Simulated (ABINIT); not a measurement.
Two runs on SrCl2 (Fm-3m).

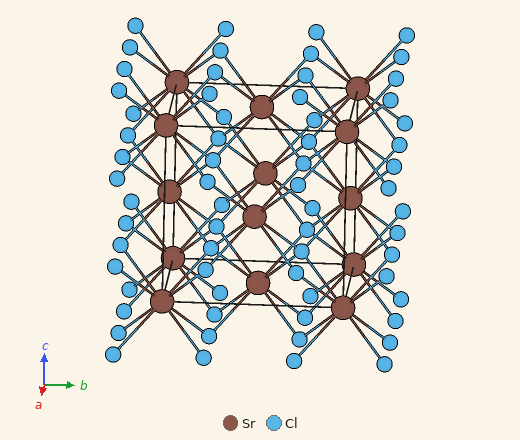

The structure (strontium brown, chlorine blue). Some periodic images of atoms are drawn too.

The structure is cubic, space group Fm-3m (No. 225). The conventional cell has a = 6.977 Å, b = 6.977 Å, c = 6.977 Å, α = 90.00°, β = 90.00°, γ = 90.00°. Nearest to Sr lie 8 Cl at 3.02 Å. Cl has 4 Sr at 3.02 Å nearest. Farther neighbours and most contacts between anions are not listed.

```
Sr Cl
1.0
     0.00000    3.48835    3.48835
     3.48835    0.00000    3.48835
     3.48835    3.48835    0.00000
Sr Cl
1 2
Direct
  0.00000 0.00000 0.00000
  0.25000 0.25000 0.25000
  0.75000 0.75000 0.75000
```

The cell and positions come from the Crystallography Open Database and are kept as given unless a step says otherwise.

The first (ABINIT, G0W0 on PBE, norm-conserving files, 2×2×2 mesh, 68 bands, screening to 106.1 eV, Godby-Needs plasmon pole) moved the gap on the mesh from 5.34 eV to 7.24 eV.

**Question.** What gap does the second give (ABINIT, evGW0 on PBE, norm-conserving files, 2×2×2 mesh, 68 bands, screening to 106.1 eV, Godby-Needs plasmon pole, carried to self-consistency)?

7.49 eV, that is +0.25 eV from the first. Updating the levels in G widens the gap a little.

The 2×2×2 mesh is coarse for this cell, which bears on the long-range parts of exchange and screening.

The many-body steps are scalar-relativistic: spin-orbit coupling is not in them.

Wall times in the study that this comes from, which may hold more runs than are used here (ABINIT, PBE, SrCl2, 3 atoms, cutoff 28 Ha), all on 4 MPI ranks of Arm Neoverse V2, shared host:

| run | k-mesh | bands | screening cutoff | frequencies | runs | wall time |
| --- | --- | --- | --- | --- | --- | --- |
| SCF | 6×6×6 | – | – | – | 1 | 10 s |
| states at fixed density | 2×2×2 | 74 | – | – | 1 | 7.3 s |
| screening | 2×2×2 | 68 | 3.9 Ha | plasmon pole | 1 | 3.4 s |
| G0W0 self-energy | 2×2×2 | 68 | 3.9 Ha | plasmon pole | 1 | 3.4 s |
| evGW0 self-energy, one cycle | 2×2×2 | 68 | 3.9 Ha | plasmon pole | 3 | 6.2 s each |

Each time is that of one step. Some steps read the files of earlier runs, which need not all be listed here.

[Paths, hosts, dates, memory and timing lines, banners, echoed tables and standing remarks are left out of the program output.]

[Logs are printed without paths, hosts, clocks, repeated set-up lines and the standing remarks that a program may print on its own settings, such as how far it seeks lower states.]

[Runs of the session that timed out or met a known fault of the program may be left out.]

[Hosts, paths, dates, database ids (printed as entryN), source tags and the programs' standing remarks are cut or masked in the printed files.]

[G0W0 gaps are taken among the corrected bands and points alone; a level outside them can change the order at an edge.]

[Where the unnamed code stands beside ABINIT at settings called matched, ABINIT's density can come from a denser mesh and the files from another edition; pairs whose starting gaps differed by over 0.03 eV were left out, so agreement reads better than it is.]
